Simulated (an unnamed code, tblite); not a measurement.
# The cluster Nb₂O: which spin state is lowest

Is the singlet the ground state of the cluster Nb₂O? Other spin states are computed and compared level by level.

Program: unnamed code, Gaussian basis. Level of theory: as each input shows. These are calculated values, not measurements.

Plan: triplet, relaxed (GFN1-xTB, GFN2-xTB, PBE0-D4/def2-TZVP, PBE-D4/def2-TZVP, r2SCAN-D4/def2-TZVP, HF/def2-TZVP, ωB97X-V/def2-TZVP, BHLYP-D4/def2-TZVP, r2SCAN0-D4/def2-TZVP, B2PLYP/def2-TZVP, CCSD(T)/def2-TZVPP, MP2/def2-TZVP, RPA/def2-TZVP); quintet, relaxed (GFN1-xTB, GFN2-xTB, PBE0-D4/def2-TZVP, PBE-D4/def2-TZVP, r2SCAN-D4/def2-TZVP, HF/def2-TZVP, ωB97X-V/def2-TZVP, BHLYP-D4/def2-TZVP, r2SCAN0-D4/def2-TZVP, B2PLYP/def2-TZVP, CCSD(T)/def2-TZVPP, MP2/def2-TZVP, RPA/def2-TZVP); broken-symmetry singlet, at the geometry of the singlet (PBE0-D4/def2-TZVP, PBE-D4/def2-TZVP, r2SCAN-D4/def2-TZVP); the singlet's energies come from earlier runs.

1 further run of the same task is left out (set aside as unsound or not needed).

**1. The geometry**

The singlet was relaxed beforehand with r2SCAN-D4/def2-TZVP. At that level it is the lowest of the isomers that a small search found.

3 atoms, charge 0, spin multiplicity 1.

Atoms are counted from 1 here; the program's logs count them from 0.

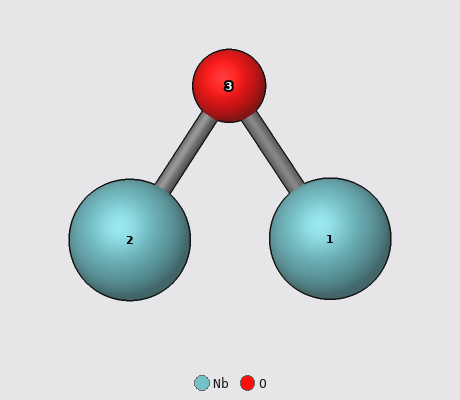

The structure; niobium teal, oxygen red; atoms are numbered from 1 in the order of the file.

Nb takes a core potential in the def2 sets. No spin-orbit coupling is included.

**2. Relaxing the triplet**

File in.yaml:

```yaml
crystal:
  periodic: [false, false, false]
  atoms:
    - {symbol: Nb, position_ang: [-0.635764, 0.319846, -0.480213]}
    - {symbol: Nb, position_ang: [-2.033534, 1.221068, -1.781467]}
    - {symbol: O, position_ang: [-0.130102, 1.522287, -1.904219]}
basis:
  gaussian: {orbitals: def2-TZVP}
magnetization: {spin_polarized: true, initial_magnetization: 2}
hamiltonian: {xc: r2scan, dispersion: d4}
scf: {lower_state_search: "off"}
output: {orbitals: {seedname: orbitals}}
relax: {f_tol: 0.02, max_steps: 100}
```

Started as:

```sh
$ dft run in.yaml --threads 4 --pin off --events-out ev --progress --plain --max-ram 3916MiB
```

Standard output, cut to the lines that bear on the results:

```text
Functional definition: r2SCAN
  name "r2SCAN"
  cite "Furness, Kaplan, Ning, Perdew & Sun, J. Phys. Chem. Lett. 11, 8208 (2020) doi:10.1021/acs.jpclett.0c02405"
  cite "Furness, Kaplan, Ning, Perdew & Sun, J. Phys. Chem. Lett. 11, 9248 (2020) doi:10.1021/acs.jpclett.0c03077"
  parent r2scan
[...]
787 factors; their error is unknown
[...]
mean field -5146.90923030 eV, -189.1454255132 hartree, gradient 1.8e-6 eV, S^2 2.022134; 0 other end points of the search recorded, 0 dependent functions left out
[...]
reference -5146.90926026 eV, -189.1454266142 hartree; 18, 16 occupied and 93, 95 virtual orbitals, 787 factors
[...]
relax step   4: F+E_penalty+E_count = -5147.12811784 eV  Δ(F+E_penalty+E_count) = -1.616e-4 eV  max|allowed force component| = 1.711e-2 eV/Å  Δτ_max = 0.0017 Å  (31 SCF iters, accepted)
Total energy: -5147.12814800 eV, -189.1534705903 hartree
Atom 0 at    -0.588564     0.300826    -0.450420 Å, force    -0.007872    -0.005792     0.006143 eV/Å
Atom 1 at    -2.062826     1.251305    -1.822807 Å, force    -0.009242    -0.004897     0.004853 eV/Å
Atom 2 at    -0.148011     1.511070    -1.892672 Å, force     0.017114     0.010689    -0.010996 eV/Å
Dipole moment:    -0.230209    -0.143675     0.147791 e Å
Checks for a lower state left out: stability, starts, cluster_reference, orbital_swaps, neighbouring_geometries, increment
```

Run time: 15 s. Hardware: 4 threads of Arm Neoverse V1, shared host.

Along the way:

```csv
step,energy from step 1 (eV),largest force component (eV/Å)
1,0.0000,2.4812
2,-0.1557,0.9598
3,-0.2004,0.0675
4,-0.2006,0.0171
```

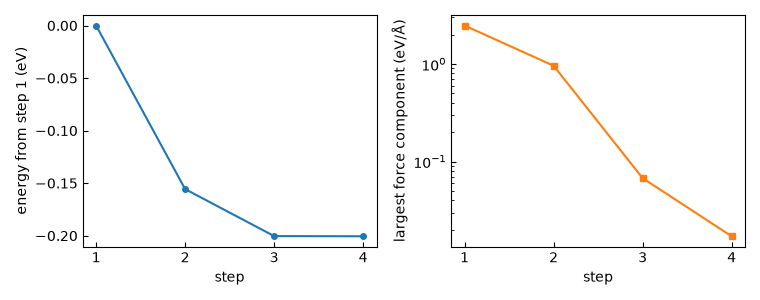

Energy and largest force along the relaxation.

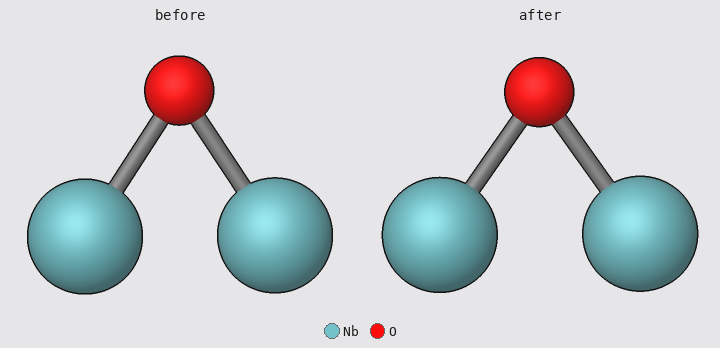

Before and after, at one scale.

Close pairs (by a distance rule), those that changed most:

```csv
bond,before (Å),after (Å),change (Å)
Nb1–Nb2,2.112,2.227,+0.115
Nb2–O3,1.931,1.934,+0.003
Nb1–O3,1.931,1.934,+0.002
```

**3. Triplet, GFN1-xTB**

Tight binding, by tblite at 300 K electronic temperature and without a spin-polarisation term:

```python
tblite.interface.Calculator('GFN1-xTB', numbers, positions, charge=0, uhf=2).singlepoint()
```

Energy -231.2838 eV.

**4. Triplet, GFN2-xTB**

Tight binding, by tblite at 300 K electronic temperature and without a spin-polarisation term:

```python
tblite.interface.Calculator('GFN2-xTB', numbers, positions, charge=0, uhf=2).singlepoint()
```

Energy -205.9699 eV.

**5. Triplet, PBE0-D4/def2-TZVP**

start.molden holds the orbitals of an earlier run on this state, given as this run's starting guess.

File in.yaml:

```yaml
crystal:
  periodic: [false, false, false]
  atoms:
    - {symbol: Nb, position_ang: [-0.588564, 0.300826, -0.450420]}
    - {symbol: Nb, position_ang: [-2.062826, 1.251305, -1.822807]}
    - {symbol: O, position_ang: [-0.148011, 1.511070, -1.892672]}
basis:
  gaussian: {orbitals: def2-TZVP, initial_orbitals: start.molden}
magnetization: {spin_polarized: true, initial_magnetization: 2}
hamiltonian: {xc: pbe0, dispersion: d4}
output: {orbitals: {seedname: orbitals}}
```

Launched as before.

Standard output, cut to the lines that bear on the results:

```text
Functional definition: PBE0
  name "PBE0"
  cite "Adamo & Barone, J. Chem. Phys. 110, 6158 (1999) doi:10.1063/1.478522"
  cite "Perdew, Burke & Ernzerhof, Phys. Rev. Lett. 77, 3865 (1996) doi:10.1103/PhysRevLett.77.3865"
  parent pbe
[...]
893 factors; their error is unknown
[...]
mean field -5143.34893418 eV, -189.0145870440 hartree, gradient 1.1e-5 eV, S^2 2.008112; 8 other end points of the search recorded, 0 dependent functions left out
reference -5143.34896493 eV, -189.0145881739 hartree; 18, 16 occupied and 93, 95 virtual orbitals, 893 factors
Total energy: -5143.43718511 eV, -189.0178302060 hartree
```

Wall time 16 s (4 threads of Arm Neoverse V1, shared host).

Report: HOMO -4.26 eV, LUMO -2.24 eV (over both spins); ⟨S²⟩ 2.008 (pure: 2.00); the next solution that the search met lies 0.243 eV higher.

**6. Triplet, PBE-D4/def2-TZVP**

in.yaml, as its differences from that of step 5:

```diff
@@ -9,3 +9,4 @@
 magnetization: {spin_polarized: true, initial_magnetization: 2}
-hamiltonian: {xc: pbe0, dispersion: d4}
+hamiltonian: {xc: pbe, dispersion: d4}
+scf: {omitted_lower_state_checks: [starts]}
 output: {orbitals: {seedname: orbitals}}
```

Same command.

Standard output, cut to the lines that bear on the results:

```text
Functional definition: PBE
  name "PBE"
  cite "Perdew, Burke & Ernzerhof, Phys. Rev. Lett. 77, 3865 (1996) doi:10.1103/PhysRevLett.77.3865"
  parent pbe
[...]
787 factors; their error is unknown
[...]
mean field -5146.10992250 eV, -189.1160514932 hartree, gradient 2.6e-6 eV, S^2 2.005495; 0 other end points of the search recorded, 0 dependent functions left out
reference -5146.10996342 eV, -189.1160529969 hartree; 18, 16 occupied and 93, 95 virtual orbitals, 787 factors
Total energy: -5146.21527990 eV, -189.1199233065 hartree
Checks for a lower state left out: starts
```

Run time: 2 s. Hardware: 4 threads of Arm Neoverse V1, shared host.

From the report: HOMO -3.45 eV, LUMO -3.55 eV (over both spins; with the spin held, an empty level of the minority spin lies below the top filled one); ⟨S²⟩ 2.005 (pure: 2.00).

**7. Triplet, r2SCAN-D4/def2-TZVP**

in.yaml, as its differences from that of step 6:

```diff
@@ -9,3 +9,3 @@
 magnetization: {spin_polarized: true, initial_magnetization: 2}
-hamiltonian: {xc: pbe, dispersion: d4}
+hamiltonian: {xc: r2scan, dispersion: d4}
 scf: {omitted_lower_state_checks: [starts]}
```

Same command.

Standard output, cut to the lines that bear on the results:

```text
Functional definition: r2SCAN
  name "r2SCAN"
  cite "Furness, Kaplan, Ning, Perdew & Sun, J. Phys. Chem. Lett. 11, 8208 (2020) doi:10.1021/acs.jpclett.0c02405"
  cite "Furness, Kaplan, Ning, Perdew & Sun, J. Phys. Chem. Lett. 11, 9248 (2020) doi:10.1021/acs.jpclett.0c03077"
  parent r2scan
[...]
787 factors; their error is unknown
[...]
mean field -5147.10976192 eV, -189.1527949141 hartree, gradient 6.9e-6 eV, S^2 2.027474; 0 other end points of the search recorded, 0 dependent functions left out
reference -5147.10979208 eV, -189.1527960226 hartree; 18, 16 occupied and 93, 95 virtual orbitals, 787 factors
Total energy: -5147.12814800 eV, -189.1534705902 hartree
Checks for a lower state left out: starts
```

It took 10 s on 4 threads of Arm Neoverse V1, shared host.

From the report: HOMO -3.73 eV, LUMO -3.03 eV (over both spins); ⟨S²⟩ 2.027 (pure: 2.00).

**8. Triplet, HF/def2-TZVP**

in.yaml, as its differences from that of step 7:

```diff
@@ -9,3 +9,3 @@
 magnetization: {spin_polarized: true, initial_magnetization: 2}
-hamiltonian: {xc: r2scan, dispersion: d4}
+hamiltonian: {xc: hf}
 scf: {omitted_lower_state_checks: [starts]}
```

The command is unchanged.

Standard output, cut to the lines that bear on the results:

```text
Functional definition: HF
  name "HF"
  cite "Fock, Z. Phys. 61, 126 (1930) doi:10.1007/BF01340294"
  parent pbe
[...]
1080 factors; their error is unknown
[...]
mean field -5103.08604664 eV, -187.5349532181 hartree, gradient 7.4e-6 eV, S^2 3.560503; 0 other end points of the search recorded, 0 dependent functions left out
reference -5103.08604664 eV, -187.5349532181 hartree; 18, 16 occupied and 93, 95 virtual orbitals, 1080 factors
Total energy: -5103.08604664 eV, -187.5349532181 hartree
Checks for a lower state left out: starts
```

It took 1.6 s on 4 threads of Arm Neoverse V1, shared host.

HOMO -6.19 eV, LUMO 0.24 eV (over both spins); ⟨S²⟩ 3.561 (pure: 2.00). Doubts: spin contamination.

**9. Triplet, ωB97X-V/def2-TZVP**

in.yaml, as its differences from that of step 8:

```diff
@@ -9,3 +9,3 @@
 magnetization: {spin_polarized: true, initial_magnetization: 2}
-hamiltonian: {xc: hf}
+hamiltonian: {xc: {name: wB97X-V}}
 scf: {omitted_lower_state_checks: [starts]}
```

Launched as before.

Standard output, cut to the lines that bear on the results:

```text
Functional definition: wB97X-V
  name "wB97X-V"
  cite "Mardirossian & Head-Gordon, Phys. Chem. Chem. Phys. 16, 9904 (2014) doi:10.1039/C3CP54374A"
  cite "Becke, J. Chem. Phys. 107, 8554 (1997) doi:10.1063/1.475007"
  cite "Vydrov & Van Voorhis, J. Chem. Phys. 133, 244103 (2010) doi:10.1063/1.3521275"
[...]
      + integral(e_c_pw_opposite_spin*poly(b97_u_opposite, cos0, cos1)) + vv10(b, c)
[...]
835 factors; their error is unknown
205 factors; integrals over basis functions are off by at most 2.5e-5 eV
[...]
mean field -5142.25292358 eV, -188.9743093975 hartree, gradient 1.2e-5 eV, S^2 2.005707; 0 other end points of the search recorded, 0 dependent functions left out
reference -5142.25292284 eV, -188.9743093701 hartree; 18, 16 occupied and 93, 95 virtual orbitals, 835 factors
Total energy: -5142.25292284 eV, -188.9743093701 hartree
Checks for a lower state left out: starts
```

Run time: 23 s. Hardware: 4 threads of Arm Neoverse V1, shared host.

HOMO -6.06 eV, LUMO -0.55 eV (over both spins); ⟨S²⟩ 2.006 (pure: 2.00).

**10. Triplet, BHLYP-D4/def2-TZVP**

in.yaml, as its differences from that of step 9:

```diff
@@ -9,3 +9,3 @@
 magnetization: {spin_polarized: true, initial_magnetization: 2}
-hamiltonian: {xc: {name: wB97X-V}}
+hamiltonian: {xc: {name: BHLYP}, dispersion: d4}
 scf: {omitted_lower_state_checks: [starts]}
```

Same command.

Standard output, cut to the lines that bear on the results:

```text
Functional definition: BHLYP
  name "BHLYP"
  cite "Becke, J. Chem. Phys. 98, 1372 (1993) doi:10.1063/1.464304"
  cite "Becke, Phys. Rev. A 38, 3098 (1988) doi:10.1103/PhysRevA.38.3098"
  cite "Lee, Yang & Parr, Phys. Rev. B 37, 785 (1988) doi:10.1103/PhysRevB.37.785"
[...]
1057 factors; their error is unknown
[...]
mean field -5138.64340761 eV, -188.8416621319 hartree, gradient 4.7e-6 eV, S^2 2.040905; 1 other end points of the search recorded, 0 dependent functions left out
reference -5138.64353798 eV, -188.8416669231 hartree; 18, 16 occupied and 93, 95 virtual orbitals, 1057 factors
Total energy: -5138.84490981 eV, -188.8490672012 hartree
Checks for a lower state left out: starts
```

Wall time 13 s (4 threads of Arm Neoverse V1, shared host).

Report: HOMO -5.08 eV, LUMO -1.43 eV (over both spins); ⟨S²⟩ 2.041 (pure: 2.00).

**11. Triplet, r2SCAN0-D4/def2-TZVP**

in.yaml, as its differences from that of step 10:

```diff
@@ -9,3 +9,3 @@
 magnetization: {spin_polarized: true, initial_magnetization: 2}
-hamiltonian: {xc: {name: BHLYP}, dispersion: d4}
+hamiltonian: {xc: {name: r2SCAN0}, dispersion: d4}
 scf: {omitted_lower_state_checks: [starts]}
```

Same command.

Standard output, cut to the lines that bear on the results:

```text
Functional definition: r2SCAN0
  name "r2SCAN0"
  cite "Bursch, Neugebauer, Ehlert & Grimme, J. Chem. Phys. 156, 134105 (2022) doi:10.1063/5.0086040"
  cite "Furness, Kaplan, Ning, Perdew & Sun, J. Phys. Chem. Lett. 11, 8208 (2020) doi:10.1021/acs.jpclett.0c02405"
  cite "Furness, Kaplan, Ning, Perdew & Sun, J. Phys. Chem. Lett. 11, 9248 (2020) doi:10.1021/acs.jpclett.0c03077"
  parent r2scan
[...]
893 factors; their error is unknown
[...]
mean field -5143.72371132 eV, -189.0283598500 hartree, gradient 6.8e-6 eV, S^2 2.026171; 0 other end points of the search recorded, 0 dependent functions left out
reference -5143.72373427 eV, -189.0283606932 hartree; 18, 16 occupied and 93, 95 virtual orbitals, 893 factors
Total energy: -5143.74828675 eV, -189.0292629802 hartree
Checks for a lower state left out: starts
```

Wall time 12 s (4 threads of Arm Neoverse V1, shared host).

HOMO -4.52 eV, LUMO -1.91 eV (over both spins); ⟨S²⟩ 2.026 (pure: 2.00).

**12. Triplet, B2PLYP/def2-TZVP**

in.yaml, as its differences from that of step 11:

```diff
@@ -9,4 +9,3 @@
 magnetization: {spin_polarized: true, initial_magnetization: 2}
-hamiltonian: {xc: {name: r2SCAN0}, dispersion: d4}
+hamiltonian: {xc: {name: B2PLYP}}
 scf: {omitted_lower_state_checks: [starts]}
-output: {orbitals: {seedname: orbitals}}
```

The command is unchanged.

Standard output, cut to the lines that bear on the results:

```text
Functional definition: B2PLYP
  name "B2PLYP"
  cite "Grimme, J. Chem. Phys. 124, 034108 (2006) doi:10.1063/1.2148954"
  cite "Becke, Phys. Rev. A 38, 3098 (1988) doi:10.1103/PhysRevA.38.3098"
  cite "Lee, Yang & Parr, Phys. Rev. B 37, 785 (1988) doi:10.1103/PhysRevB.37.785"
[...]
914 factors; integrals over basis functions are off by at most 9.8e-4 eV
[...]
mean field -5130.01625796 eV, -188.5246202302 hartree, gradient 1.8e-6 eV, S^2 2.263007; 0 other end points of the search recorded, 0 dependent functions left out
1 core orbitals not correlated: weight in the atoms' cores, before any rotation towards them, 1.000 or more for the frozen orbitals, at most 0.000 for the correlated occupied ones
reference -5130.01637974 eV, -188.5246247054 hartree; 17, 15 occupied and 93, 95 virtual orbitals, 914 factors
second order -36.34111778 eV of doubles, -0.00000000 eV of singles
Total energy: -5139.82848154 eV, -188.8852127957 hartree
Checks for a lower state left out: starts
```

Run time: 6.5 s. Hardware: 4 threads of Arm Neoverse V1, shared host.

Report: ⟨S²⟩ 2.263 (pure: 2.00). Doubts: spin contamination.

(Continued in part 2 of 3.)
